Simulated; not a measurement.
**CH4AlClFN: a short trajectory**

Aim: follow CH4AlClFN for 20 steps with a Langevin thermostat (700 K) and see how far bonds stretch and how energy moves between motion and potential.

Computed with an electronic-structure code, Gaussian basis. Level: BLYP/def2-SVP.

## (1) The geometry

An earlier PBE0-D4 in a triple-zeta def2 set relaxation fixed the geometry.

9 atoms, charge 0, spin multiplicity 1.

Atoms are counted from 1 here; the program's logs count them from 0.

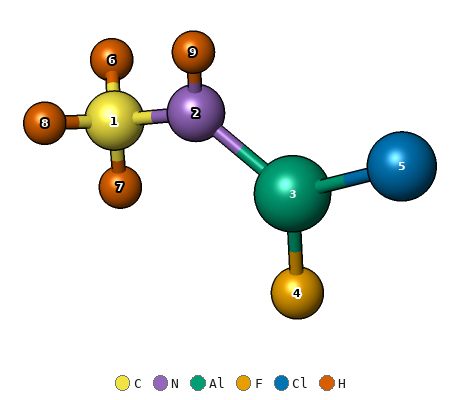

The structure; carbon yellow, nitrogen purple, aluminium teal, fluorine amber, chlorine blue, hydrogen orange; atoms are numbered from 1 in the order of the file.

## (2) The run

Contents of in.yaml:

```yaml
crystal:
  periodic: [false, false, false]
  atoms:
    - {symbol: C, position_ang: [-1.168344, -0.494215, -0.390395]}
    - {symbol: N, position_ang: [0.174829, 0.037961, -0.516391]}
    - {symbol: Al, position_ang: [1.265433, 0.531367, 0.756792]}
    - {symbol: F, position_ang: [0.791570, 0.411982, 2.324680]}
    - {symbol: Cl, position_ang: [3.160441, 1.270238, 0.318750]}
    - {symbol: H, position_ang: [-1.253041, -1.500565, -0.814955]}
    - {symbol: H, position_ang: [-1.444846, -0.561634, 0.663529]}
    - {symbol: H, position_ang: [-1.911037, 0.143337, -0.882483]}
    - {symbol: H, position_ang: [0.473494, 0.115230, -1.476627]}
basis:
  gaussian: {orbitals: def2-SVP}
hamiltonian: {xc: {name: BLYP}}
md: {timestep: 1 fs, n_steps: 20, ensemble: nvt_langevin, temperature: 700, initial_velocities: maxwell_boltzmann, friction: 0.01, seed: 697}
```

The run is started by

```bash
> dft run in.yaml --threads 4 --pin off --events-out ev --progress --plain --max-ram 10444MiB
```

Log:

```text
Functional definition: BLYP
  name "BLYP"
  cite "Becke, Phys. Rev. A 38, 3098 (1988) doi:10.1103/PhysRevA.38.3098"
  cite "Lee, Yang & Parr, Phys. Rev. B 37, 785 (1988) doi:10.1103/PhysRevB.37.785"
  parameter beta = 0.0042
  parameter a = 0.04918
  parameter b = 0.132
  parameter c = 0.2533
  parameter d = 0.349
  exchange = b88_x(beta = beta)
  correlation = lyp_c(a = a, b = b, c = c, d = d)
1098 factors; their error is unknown
mean field evaluation 1: about -24408.8132 eV, gradient 7.8e1 eV
mean field evaluation 2: about -24349.8463 eV, gradient 1.6e2 eV
mean field evaluation 4: about -24421.1870 eV, gradient 1.8e1 eV
mean field evaluation 8: about -24421.7436 eV, gradient 5.2e-2 eV
mean field evaluation 16: about -24421.6841 eV, gradient 4.8e-5 eV
mean field -24421.68413562 eV, -897.4803383718 hartree, gradient 4.8e-5 eV, S^2 0.000000; 0 other end points of the search recorded, 0 dependent functions left out
the calculation of the forces begins
reference -24421.68446752 eV, -897.4803505691 hartree; 28, 28 occupied and 70, 70 virtual orbitals, 1098 factors
md step     0: t =     0.00 fs  T =   622.2 K  F+E_penalty+E_count = -24421.68413562 eV  E_kin = 0.723856 eV  (28 SCF iters)
these checks for a lower state are left out or cut short: starts, cluster_reference, orbital_swaps, neighbouring_geometries, increment
1098 factors; their error is unknown
mean field -24421.67570684 eV, -897.4800286201 hartree, gradient 1.9e-5 eV, S^2 0.000000; 0 other end points of the search recorded, 0 dependent functions left out
the calculation of the forces begins
reference -24421.67603896 eV, -897.4800408253 hartree; 28, 28 occupied and 70, 70 virtual orbitals, 1098 factors
md step     1: t =     1.00 fs  T =   653.0 K  F+E_penalty+E_count = -24421.67570684 eV  E_kin = 0.759670 eV  (31 SCF iters)
these checks for a lower state are left out or cut short: starts, cluster_reference, orbital_swaps, neighbouring_geometries, increment
1098 factors; their error is unknown
mean field -24421.57827539 eV, -897.4764480801 hartree, gradient 2.0e-5 eV, S^2 0.000000; 0 other end points of the search recorded, 0 dependent functions left out
the calculation of the forces begins
reference -24421.57860774 eV, -897.4764602940 hartree; 28, 28 occupied and 70, 70 virtual orbitals, 1098 factors
md step     2: t =     2.00 fs  T =   553.9 K  F+E_penalty+E_count = -24421.57827539 eV  E_kin = 0.644345 eV  (31 SCF iters)
these checks for a lower state are left out or cut short: starts, cluster_reference, orbital_swaps, neighbouring_geometries, increment
1098 factors; their error is unknown
mean field evaluation 32: about -24421.5133 eV, gradient 1.8e0 eV
mean field -24421.45926375 eV, -897.4720744833 hartree, gradient 2.0e-5 eV, S^2 0.000000; 0 other end points of the search recorded, 0 dependent functions left out
the calculation of the forces begins
reference -24421.45959615 eV, -897.4720866986 hartree; 28, 28 occupied and 70, 70 virtual orbitals, 1098 factors
md step     3: t =     3.00 fs  T =   460.1 K  F+E_penalty+E_count = -24421.45926375 eV  E_kin = 0.535219 eV  (31 SCF iters)
these checks for a lower state are left out or cut short: starts, cluster_reference, orbital_swaps, neighbouring_geometries, increment
1098 factors; their error is unknown
mean field -24421.36981842 eV, -897.4687874279 hartree, gradient 2.1e-5 eV, S^2 0.000000; 0 other end points of the search recorded, 0 dependent functions left out
the calculation of the forces begins
reference -24421.37015064 eV, -897.4687996368 hartree; 28, 28 occupied and 70, 70 virtual orbitals, 1098 factors
md step     4: t =     4.00 fs  T =   402.0 K  F+E_penalty+E_count = -24421.36981842 eV  E_kin = 0.467689 eV  (30 SCF iters)
these checks for a lower state are left out or cut short: starts, cluster_reference, orbital_swaps, neighbouring_geometries, increment
1098 factors; their error is unknown
mean field -24421.33630809 eV, -897.4675559460 hartree, gradient 2.1e-5 eV, S^2 0.000000; 0 other end points of the search recorded, 0 dependent functions left out
the calculation of the forces begins
reference -24421.33663999 eV, -897.4675681430 hartree; 28, 28 occupied and 70, 70 virtual orbitals, 1098 factors
md step     5: t =     5.00 fs  T =   426.1 K  F+E_penalty+E_count = -24421.33630809 eV  E_kin = 0.495664 eV  (31 SCF iters)
these checks for a lower state are left out or cut short: starts, cluster_reference, orbital_swaps, neighbouring_geometries, increment
1098 factors; their error is unknown
mean field -24421.34295469 eV, -897.4678002041 hartree, gradient 2.0e-5 eV, S^2 0.000000; 0 other end points of the search recorded, 0 dependent functions left out
the calculation of the forces begins
reference -24421.34328609 eV, -897.4678123829 hartree; 28, 28 occupied and 70, 70 virtual orbitals, 1098 factors
md step     6: t =     6.00 fs  T =   394.6 K  F+E_penalty+E_count = -24421.34295469 eV  E_kin = 0.459097 eV  (30 SCF iters)
these checks for a lower state are left out or cut short: starts, cluster_reference, orbital_swaps, neighbouring_geometries, increment
1098 factors; their error is unknown
mean field evaluation 64: about -24421.3627 eV, gradient 1.6e-3 eV
mean field -24421.36273678 eV, -897.4685271825 hartree, gradient 2.0e-5 eV, S^2 0.000000; 0 other end points of the search recorded, 0 dependent functions left out
the calculation of the forces begins
reference -24421.36306765 eV, -897.4685393417 hartree; 28, 28 occupied and 70, 70 virtual orbitals, 1098 factors
md step     7: t =     7.00 fs  T =   417.9 K  F+E_penalty+E_count = -24421.36273678 eV  E_kin = 0.486166 eV  (29 SCF iters)
these checks for a lower state are left out or cut short: starts, cluster_reference, orbital_swaps, neighbouring_geometries, increment
1098 factors; their error is unknown
mean field -24421.36101190 eV, -897.4684637943 hartree, gradient 2.0e-5 eV, S^2 0.000000; 0 other end points of the search recorded, 0 dependent functions left out
the calculation of the forces begins
reference -24421.36134238 eV, -897.4684759391 hartree; 28, 28 occupied and 70, 70 virtual orbitals, 1098 factors
md step     8: t =     8.00 fs  T =   430.7 K  F+E_penalty+E_count = -24421.36101190 eV  E_kin = 0.501036 eV  (30 SCF iters)
these checks for a lower state are left out or cut short: starts, cluster_reference, orbital_swaps, neighbouring_geometries, increment
1098 factors; their error is unknown
mean field -24421.36374946 eV, -897.4685643979 hartree, gradient 2.0e-5 eV, S^2 0.000000; 0 other end points of the search recorded, 0 dependent functions left out
the calculation of the forces begins
reference -24421.36407995 eV, -897.4685765429 hartree; 28, 28 occupied and 70, 70 virtual orbitals, 1098 factors
md step     9: t =     9.00 fs  T =   418.0 K  F+E_penalty+E_count = -24421.36374946 eV  E_kin = 0.486300 eV  (32 SCF iters)
these checks for a lower state are left out or cut short: starts, cluster_reference, orbital_swaps, neighbouring_geometries, increment
1098 factors; their error is unknown
mean field -24421.41301495 eV, -897.4703748710 hartree, gradient 2.0e-5 eV, S^2 0.000000; 0 other end points of the search recorded, 0 dependent functions left out
the calculation of the forces begins
reference -24421.41334575 eV, -897.4703870279 hartree; 28, 28 occupied and 70, 70 virtual orbitals, 1098 factors
md step    10: t =    10.00 fs  T =   489.4 K  F+E_penalty+E_count = -24421.41301495 eV  E_kin = 0.569336 eV  (32 SCF iters)
these checks for a lower state are left out or cut short: starts, cluster_reference, orbital_swaps, neighbouring_geometries, increment
1098 factors; their error is unknown
mean field -24421.48905822 eV, -897.4731694099 hartree, gradient 2.1e-5 eV, S^2 0.000000; 0 other end points of the search recorded, 0 dependent functions left out
the calculation of the forces begins
reference -24421.48938944 eV, -897.4731815819 hartree; 28, 28 occupied and 70, 70 virtual orbitals, 1098 factors
md step    11: t =    11.00 fs  T =   503.9 K  F+E_penalty+E_count = -24421.48905822 eV  E_kin = 0.586210 eV  (30 SCF iters)
these checks for a lower state are left out or cut short: starts, cluster_reference, orbital_swaps, neighbouring_geometries, increment
1098 factors; their error is unknown
mean field evaluation 96: about -24421.6210 eV, gradient 8.6e-3 eV
mean field -24421.55320596 eV, -897.4755267956 hartree, gradient 2.3e-5 eV, S^2 0.000000; 0 other end points of the search recorded, 0 dependent functions left out
the calculation of the forces begins
reference -24421.55353760 eV, -897.4755389832 hartree; 28, 28 occupied and 70, 70 virtual orbitals, 1098 factors
md step    12: t =    12.00 fs  T =   584.3 K  F+E_penalty+E_count = -24421.55320596 eV  E_kin = 0.679786 eV  (32 SCF iters)
these checks for a lower state are left out or cut short: starts, cluster_reference, orbital_swaps, neighbouring_geometries, increment
1098 factors; their error is unknown
mean field -24421.56126199 eV, -897.4758228495 hartree, gradient 2.4e-5 eV, S^2 0.000000; 0 other end points of the search recorded, 0 dependent functions left out
the calculation of the forces begins
reference -24421.56159409 eV, -897.4758350539 hartree; 28, 28 occupied and 70, 70 virtual orbitals, 1098 factors
md step    13: t =    13.00 fs  T =   567.7 K  F+E_penalty+E_count = -24421.56126199 eV  E_kin = 0.660427 eV  (32 SCF iters)
these checks for a lower state are left out or cut short: starts, cluster_reference, orbital_swaps, neighbouring_geometries, increment
1098 factors; their error is unknown
mean field -24421.52029627 eV, -897.4743173869 hartree, gradient 2.5e-5 eV, S^2 0.000000; 0 other end points of the search recorded, 0 dependent functions left out
the calculation of the forces begins
reference -24421.52062884 eV, -897.4743296088 hartree; 28, 28 occupied and 70, 70 virtual orbitals, 1098 factors
md step    14: t =    14.00 fs  T =   551.8 K  F+E_penalty+E_count = -24421.52029627 eV  E_kin = 0.641928 eV  (32 SCF iters)
these checks for a lower state are left out or cut short: starts, cluster_reference, orbital_swaps, neighbouring_geometries, increment
1098 factors; their error is unknown
mean field -24421.45914275 eV, -897.4720700365 hartree, gradient 2.5e-5 eV, S^2 0.000000; 0 other end points of the search recorded, 0 dependent functions left out
the calculation of the forces begins
reference -24421.45947568 eV, -897.4720822714 hartree; 28, 28 occupied and 70, 70 virtual orbitals, 1098 factors
md step    15: t =    15.00 fs  T =   518.9 K  F+E_penalty+E_count = -24421.45914275 eV  E_kin = 0.603618 eV  (32 SCF iters)
these checks for a lower state are left out or cut short: starts, cluster_reference, orbital_swaps, neighbouring_geometries, increment
1098 factors; their error is unknown
mean field evaluation 128: about -24421.4050 eV, gradient 2.6e-5 eV
mean field -24421.40497505 eV, -897.4700794104 hartree, gradient 2.6e-5 eV, S^2 0.000000; 0 other end points of the search recorded, 0 dependent functions left out
the calculation of the forces begins
reference -24421.40530810 eV, -897.4700916496 hartree; 28, 28 occupied and 70, 70 virtual orbitals, 1098 factors
md step    16: t =    16.00 fs  T =   467.1 K  F+E_penalty+E_count = -24421.40497505 eV  E_kin = 0.543435 eV  (31 SCF iters)
these checks for a lower state are left out or cut short: starts, cluster_reference, orbital_swaps, neighbouring_geometries, increment
1098 factors; their error is unknown
mean field -24421.38671813 eV, -897.4694084807 hartree, gradient 2.6e-5 eV, S^2 0.000000; 0 other end points of the search recorded, 0 dependent functions left out
the calculation of the forces begins
reference -24421.38705099 eV, -897.4694207131 hartree; 28, 28 occupied and 70, 70 virtual orbitals, 1098 factors
md step    17: t =    17.00 fs  T =   455.9 K  F+E_penalty+E_count = -24421.38671813 eV  E_kin = 0.530325 eV  (30 SCF iters)
these checks for a lower state are left out or cut short: starts, cluster_reference, orbital_swaps, neighbouring_geometries, increment
1098 factors; their error is unknown
mean field -24421.40085163 eV, -897.4699278775 hartree, gradient 2.6e-5 eV, S^2 0.000000; 0 other end points of the search recorded, 0 dependent functions left out
the calculation of the forces begins
reference -24421.40118409 eV, -897.4699400949 hartree; 28, 28 occupied and 70, 70 virtual orbitals, 1098 factors
1098 factors; their error is unknown
mean field evaluation 160: about -24421.4009 eV, gradient 2.4e-4 eV
mean field -24421.40085163 eV, -897.4699278775 hartree, gradient 3.0e-5 eV, S^2 0.000000; 1 other end points of the search recorded, 0 dependent functions left out
the calculation of the forces begins
reference -24421.40118409 eV, -897.4699400949 hartree; 28, 28 occupied and 70, 70 virtual orbitals, 1098 factors
md step    18: t =    18.00 fs  T =   453.1 K  F+E_penalty+E_count = -24421.40085163 eV  E_kin = 0.527147 eV  (30 SCF iters)
these checks for a lower state are left out or cut short: starts, cluster_reference, orbital_swaps, neighbouring_geometries, increment
1098 factors; their error is unknown
mean field -24421.40609537 eV, -897.4701205811 hartree, gradient 2.6e-5 eV, S^2 0.000000; 0 other end points of the search recorded, 0 dependent functions left out
the calculation of the forces begins
reference -24421.40642742 eV, -897.4701327840 hartree; 28, 28 occupied and 70, 70 virtual orbitals, 1098 factors
md step    19: t =    19.00 fs  T =   501.6 K  F+E_penalty+E_count = -24421.40609537 eV  E_kin = 0.583555 eV  (31 SCF iters)
these checks for a lower state are left out or cut short: starts, cluster_reference, orbital_swaps, neighbouring_geometries, increment
1098 factors; their error is unknown
mean field -24421.37613528 eV, -897.4690195682 hartree, gradient 2.6e-5 eV, S^2 0.000000; 0 other end points of the search recorded, 0 dependent functions left out
the calculation of the forces begins
reference -24421.37646724 eV, -897.4690317675 hartree; 28, 28 occupied and 70, 70 virtual orbitals, 1098 factors
1098 factors; their error is unknown
mean field evaluation 192: about -24421.3761 eV, gradient 1.8e-3 eV
mean field -24421.37613528 eV, -897.4690195682 hartree, gradient 3.1e-5 eV, S^2 0.000000; 1 other end points of the search recorded, 0 dependent functions left out
the calculation of the forces begins
reference -24421.37646724 eV, -897.4690317675 hartree; 28, 28 occupied and 70, 70 virtual orbitals, 1098 factors
md step    20: t =    20.00 fs  T =   480.7 K  F+E_penalty+E_count = -24421.37613528 eV  E_kin = 0.559172 eV  (30 SCF iters)
Total energy: -24421.37646724 eV, -897.4690317675 hartree
Atom 0 at    -1.193629    -0.525732    -0.221678 Å, force     0.303668     0.718115    -0.598893 eV/Å
Atom 1 at     0.051614     0.165921    -0.590334 Å, force     1.141706     0.288533     2.332527 eV/Å
Atom 2 at     1.336074     0.414366     0.740144 Å, force    -2.003892     0.138042    -0.752909 eV/Å
Atom 3 at     0.802199     0.419821     2.348610 Å, force     0.248309    -0.182186    -0.484541 eV/Å
Atom 4 at     3.122620     1.276651     0.191407 Å, force     0.949295     0.253511    -0.111003 eV/Å
Atom 5 at    -1.037835    -1.569972    -0.418253 Å, force    -0.589138    -1.389710    -0.406881 eV/Å
Atom 6 at    -1.464333    -0.463449     0.834427 Å, force     0.139238     0.390858     0.569747 eV/Å
Atom 7 at    -2.021100    -0.087521    -0.803159 Å, force    -0.441252    -0.266956    -0.147290 eV/Å
Atom 8 at     0.288130    -0.012528    -1.559985 Å, force     0.252066     0.049792    -0.400757 eV/Å
Dipole moment:    -0.165733    -0.344214    -0.339142 e Å
```

Run time: 17 s. Hardware: 4 threads of Arm Neoverse V2, shared host.

## (3) The trajectory

Step by step, with energies from the first frame:

| time (fs) | T (K) | potential (meV) | N2–Al3 (Å) |
| --- | --- | --- | --- |
| 0.0 | 622 | 0.0 | 1.748 |
| 1.0 | 653 | 8.4 | 1.735 |
| 2.0 | 554 | 105.9 | 1.724 |
| 3.0 | 460 | 224.9 | 1.714 |
| 4.0 | 402 | 314.3 | 1.707 |
| 5.0 | 426 | 347.8 | 1.704 |
| 6.0 | 395 | 341.2 | 1.704 |
| 7.0 | 418 | 321.4 | 1.706 |
| 8.0 | 431 | 323.1 | 1.711 |
| 9.0 | 418 | 320.4 | 1.719 |
| 10.0 | 489 | 271.1 | 1.730 |
| 11.0 | 504 | 195.1 | 1.744 |
| 12.0 | 584 | 130.9 | 1.760 |
| 13.0 | 568 | 122.9 | 1.777 |
| 14.0 | 552 | 163.8 | 1.793 |
| 15.0 | 519 | 225.0 | 1.810 |
| 16.0 | 467 | 279.2 | 1.826 |
| 17.0 | 456 | 297.4 | 1.840 |
| 18.0 | 453 | 283.3 | 1.851 |
| 19.0 | 502 | 278.0 | 1.860 |
| 20.0 | 481 | 308.0 | 1.866 |

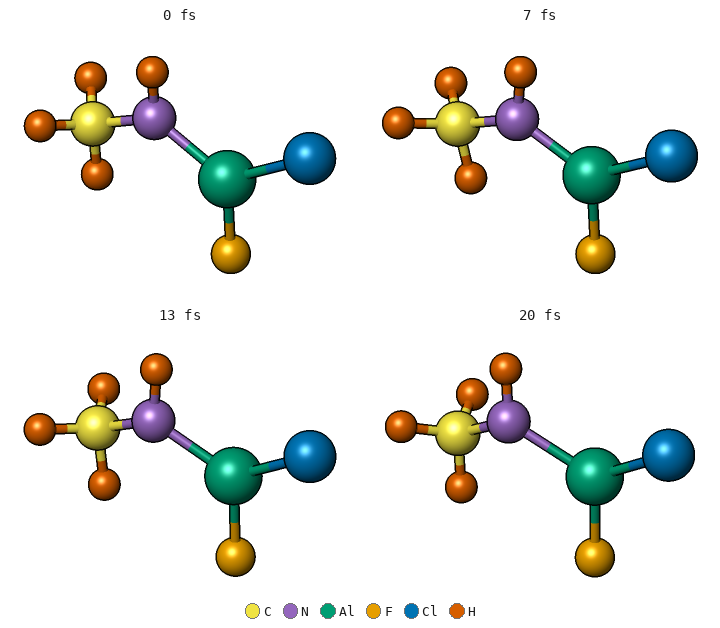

Four frames; sticks are those of the first frame.

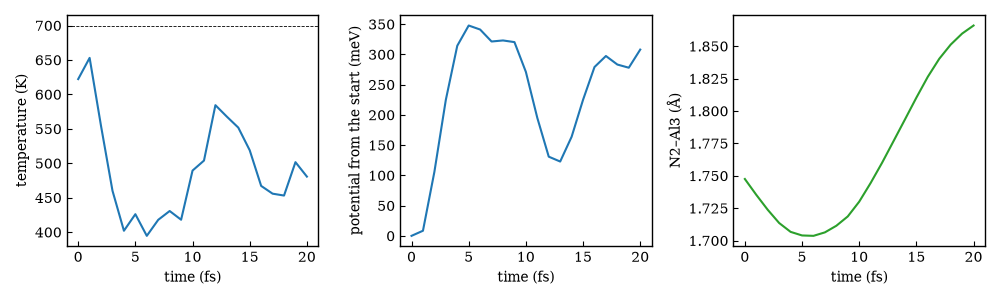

Temperature (the set value dashed), potential energy and the bond that swings most.

Positions (Å) and forces (eV/Å) at 20.0 fs:

```xyz
9

C    -1.194   -0.526   -0.222    0.304    0.718   -0.599
N     0.052    0.166   -0.590    1.142    0.289    2.333
Al    1.336    0.414    0.740   -2.004    0.138   -0.753
F     0.802    0.420    2.349    0.248   -0.182   -0.485
Cl    3.123    1.277    0.191    0.949    0.254   -0.111
H    -1.038   -1.570   -0.418   -0.589   -1.390   -0.407
H    -1.464   -0.463    0.834    0.139    0.391    0.570
H    -2.021   -0.088   -0.803   -0.441   -0.267   -0.147
H     0.288   -0.013   -1.560    0.252    0.050   -0.401
```

## (4) Summary of results

| quantity | value |
| --- | --- |
| length | 20 steps of 1.0 fs |
| temperature, first and last frame | 622, 481 K |
| temperature, second half | mean 507 K, from 453 to 584 K |
| swing of the potential | 348 meV |
| range of N2–Al3 | 1.704 to 1.866 Å |

From 622 K at the start the temperature swings between 395 and 653 K: with 9 atoms it has no steady value yet; starting near a minimum, about half of the kinetic energy flows into the potential. The first value differs from the one set because the log counts other degrees of freedom than the draw of velocities did. N2–Al3 swings most, by 0.16 Å; no bond breaks. A run of 20 fs gives no averages.
